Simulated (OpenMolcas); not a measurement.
# Run report: Ti²⁺, multiconfigurational calculation

- system: Ti²⁺.
- method: state-averaged SS-CASPT2, IPEA shift 0.3, imaginary shift 0.4 hartree, active space 2 electrons in the shell 3d, basis ANO-L-VQZP, non-relativistic scalar Hamiltonian, spin-orbit coupling by RASSI with atomic mean-field integrals (OpenMolcas)

## The input
```
&GATEWAY
Coord
1

Ti 0.0 0.0 0.0
Basis=ANO-L-VQZP
Group=XYZ
NoMove
AngMom=0.0 0.0 0.0
AMFI
&SEWARD
&RASSCF
FileOrb=start.orb
Symmetry=1
Spin=3
nActEl=2 0 0
Inactive=3 6
Ras2=5 0
CIRoot=10 10 1
SDav=10
CIMx=300
Iter=120 100
PrWF=0.3
OrbListing=Nothing
MaxOrb=0
Atom
>>> COPY $Project.JobIph JOB001
&RASSCF
FileOrb=start.orb
Symmetry=1
Spin=1
nActEl=2 0 0
Inactive=3 6
Ras2=5 0
CIRoot=15 15 1
SDav=15
CIMx=300
Iter=120 100
PrWF=0.3
OrbListing=Nothing
MaxOrb=0
Atom
>>> COPY $Project.JobIph JOB002
&RASSI
NrOfJobIphs=2 10 14
1 2 3 4 5 6 7 8 9 10
1 2 3 4 5 6 7 8 9 10 11 12 13 14
IphNames
JOB001
JOB002
EJob
SpinOrbit
DIPRint=1.0
SOCoupling=1000.0
Subsets=2
MEES
Property=10
'ANGMOM' 1 'ANGMOM' 2 'ANGMOM' 3 'MLTPL  1' 1 'MLTPL  1' 2 'MLTPL  1' 3
'AMFI' 1 'AMFI' 2 'AMFI' 3 'MLTPL  2' 6
SOProperty=3
'ANGMOM' 1 'ANGMOM' 2 'ANGMOM' 3
>>> COPY JOB001 $Project.JobIph
&CASPT2
Multistate=10 1 2 3 4 5 6 7 8 9 10
NoMult
Frozen=3 6
IPEA=0.3
Imaginary=0.4
MaxIter=60
WThr=0.0 0.3 0.05
PrWF=0.5
NoMix
>>> COPY JOB002 $Project.JobIph
&CASPT2
Multistate=14 1 2 3 4 5 6 7 8 9 10 11 12 13 14
NoMult
Frozen=3 6
IPEA=0.3
Imaginary=0.4
MaxIter=60
WThr=0.0 0.3 0.05
PrWF=0.5
NoMix
```

The file start.orb holds starting orbitals from an earlier step. A driver script formed the levels outside the program, from RASSI's spin-orbit matrix and the CASPT2 energies (for multi-state variants, the effective Hamiltonian), averaged over the components of each term or state. The log and the time are those of the CASPT2 step.

Launched with:
```bash
OMP_NUM_THREADS=1 MOLCAS_MEM=2252 MOLCAS_PROJECT=a pymolcas a.inp > a.log  # once for each step of the input, in one work folder
```

## Log (extracts)
```
--- CASPT2 ---
Orbital specifications:
      -----------------------

      Symmetry species                           1   2
                                                ag  au
      Frozen orbitals                            3   6
      Inactive orbitals                          0   0
      Active orbitals                            5   0
      Secondary orbitals                        37  33
      Deleted orbitals                           0   0
      Number of basis functions                 45  39
Type of calculation                        SS-CASPT2
      Fock operator                              state-specific
      IPEA shift                                 0.30
      Real shift                                 0.00
      Imaginary shift                            0.40
      The input orbitals will be transformed to quasi-canonical
Reference energy:        -847.7305016307
      E2 (Non-variational):      -0.0065517900
      Shift correction:          -0.0001958422
      E2 (Variational):          -0.0067476322
      Total energy:            -847.7372492629
      Residual norm:              0.0000003463
      Reference weight:           0.99780
      Contributions to the CASPT2 correlation energy
      Active & Virtual Only:         -0.0065517900
      One Inactive Excited:           0.0000000000
      Two Inactive Excited:           0.0000000000
Reference energy:        -847.7305016307
      E2 (Non-variational):      -0.0067378383
      Shift correction:          -0.0002344196
      E2 (Variational):          -0.0069722579
      Total energy:            -847.7374738886
      Residual norm:              0.0000003589
      Reference weight:           0.99761
      Contributions to the CASPT2 correlation energy
      Active & Virtual Only:         -0.0067378383
      One Inactive Excited:           0.0000000000
      Two Inactive Excited:           0.0000000000
::    CASPT2 Root  1     Total energy:   -847.73724926
::    CASPT2 Root  2     Total energy:   -847.73747389
::    CASPT2 Root  3     Total energy:   -847.73724323
::    CASPT2 Root  4     Total energy:   -847.73694740
::    CASPT2 Root  5     Total energy:   -847.73716575
::    CASPT2 Root  6     Total energy:   -847.73731334
::    CASPT2 Root  7     Total energy:   -847.73740277
::    CASPT2 Root  8     Total energy:   -847.68189448
::    CASPT2 Root  9     Total energy:   -847.68189449
::    CASPT2 Root 10     Total energy:   -847.68189448
--- CASPT2 ---
Orbital specifications:
      -----------------------

      Symmetry species                           1   2
                                                ag  au
      Frozen orbitals                            3   6
      Inactive orbitals                          0   0
      Active orbitals                            5   0
      Secondary orbitals                        37  33
      Deleted orbitals                           0   0
      Number of basis functions                 45  39
Type of calculation                        SS-CASPT2
      Fock operator                              state-specific
      IPEA shift                                 0.30
      Real shift                                 0.00
      Imaginary shift                            0.40
      The input orbitals will be transformed to quasi-canonical
Reference energy:        -847.6796549439
      E2 (Non-variational):      -0.0157507494
      Shift correction:          -0.0006911578
      E2 (Variational):          -0.0164419072
      Total energy:            -847.6960968510
      Residual norm:              0.0000001579
      Reference weight:           0.99423
      Contributions to the CASPT2 correlation energy
      Active & Virtual Only:         -0.0157507494
      One Inactive Excited:           0.0000000000
      Two Inactive Excited:           0.0000000000
Reference energy:        -847.6796549439
      E2 (Non-variational):      -0.0157506240
      Shift correction:          -0.0006911557
      E2 (Variational):          -0.0164417796
      Total energy:            -847.6960967235
      Residual norm:              0.0000002608
      Reference weight:           0.99423
      Contributions to the CASPT2 correlation energy
      Active & Virtual Only:         -0.0157506240
      One Inactive Excited:           0.0000000000
      Two Inactive Excited:           0.0000000000
::    CASPT2 Root  1     Total energy:   -847.69609685
::    CASPT2 Root  2     Total energy:   -847.69609672
::    CASPT2 Root  3     Total energy:   -847.69609683
::    CASPT2 Root  4     Total energy:   -847.69609662
::    CASPT2 Root  5     Total energy:   -847.69609683
::    CASPT2 Root  6     Total energy:   -847.66488866
::    CASPT2 Root  7     Total energy:   -847.66532482
::    CASPT2 Root  8     Total energy:   -847.66487831
::    CASPT2 Root  9     Total energy:   -847.66521322
::    CASPT2 Root 10     Total energy:   -847.66487885
::    CASPT2 Root 11     Total energy:   -847.66480113
::    CASPT2 Root 12     Total energy:   -847.66489086
::    CASPT2 Root 13     Total energy:   -847.66535329
::    CASPT2 Root 14     Total energy:   -847.66538070
```

## Spin-orbit levels, grouped by J and assigned

| Configuration | Level | E (cm⁻¹) | LS purity (%) | Landé g |
| --- | --- | --- | --- | --- |
| 3d² | ³F₂ | 0 | 100 | 0.666 |
| 3d² | ³F₃ | 196 | 100 | 1.084 |
| 3d² | ³F₄ | 451 | 100 | 1.251 |
| 3d² | ¹D₂ | 9,287 | 100 | 1.001 |
| 3d² | ³P₀ | 12,280 | 100 | – |
| 3d² | ³P₁ | 12,350 | 100 | 1.501 |
| 3d² | ³P₂ | 12,490 | 100 | 1.500 |
| 3d² | ¹G₄ | 16,100 | 100 | 1.000 |

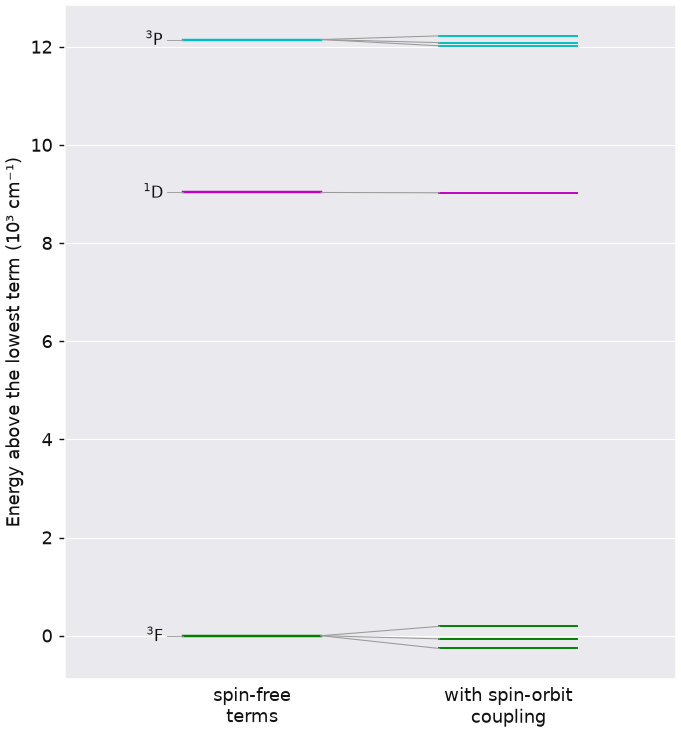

Figure 1. Terms of Ti III (Ti²⁺) without and with spin-orbit coupling; the J values are left off. ³F (at 0) splits over 451 cm⁻¹ into J = 2, 3, 4 from the bottom up (normal); ¹D (at 9,030 cm⁻¹) gives the one level J = 2; ³P (at 12,200 cm⁻¹) splits over 202 cm⁻¹ into J = 0, 1, 2 from the bottom up (normal). The ground level lies 260 cm⁻¹ below the lowest term.

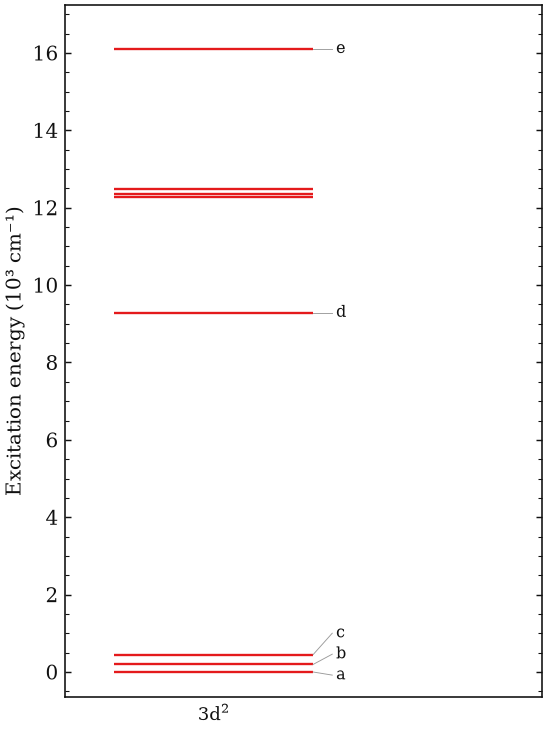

Figure 2. The lowest computed levels of Ti III (Ti²⁺), 5 of them lettered. a: 3d² ³F₂ at 0; b: 3d² ³F₃ at 196 cm⁻¹; c: 3d² ³F₄ at 451 cm⁻¹; d: 3d² ¹D₂ at 9,290 cm⁻¹; e: 3d² ¹G₄ at 16,100 cm⁻¹.

## Results in brief

- outcome: converged
- lowest level: 3d² ³F₂
- first excited level: 3d² ³F₃, 196 cm⁻¹ (measured: 185)
- energy of the lowest spin-free term: −847.73726 hartree
- energy of the lowest spin-orbit level: −847.73844 hartree
- CASPT2 correlation energy: −0.0068 hartree
- largest spread among components of a term: 127.2 cm⁻¹
- lowest reference weight: 0.994
- hardware: 1 thread of Arm Neoverse V1, 24 GiB of memory available, shared host
- wall time: 2.9 s

## Notes

The components of ¹G, which symmetry makes degenerate, are split by 127 cm⁻¹ in CASPT2, and those of 1 more by over 50 cm⁻¹. This is an artefact; the levels of such states rest on averages and are uncertain by about as much. Limits: spin-free states above about 42,000 cm⁻¹ are left out of the spin-orbit step; only configurations of the active space are included.
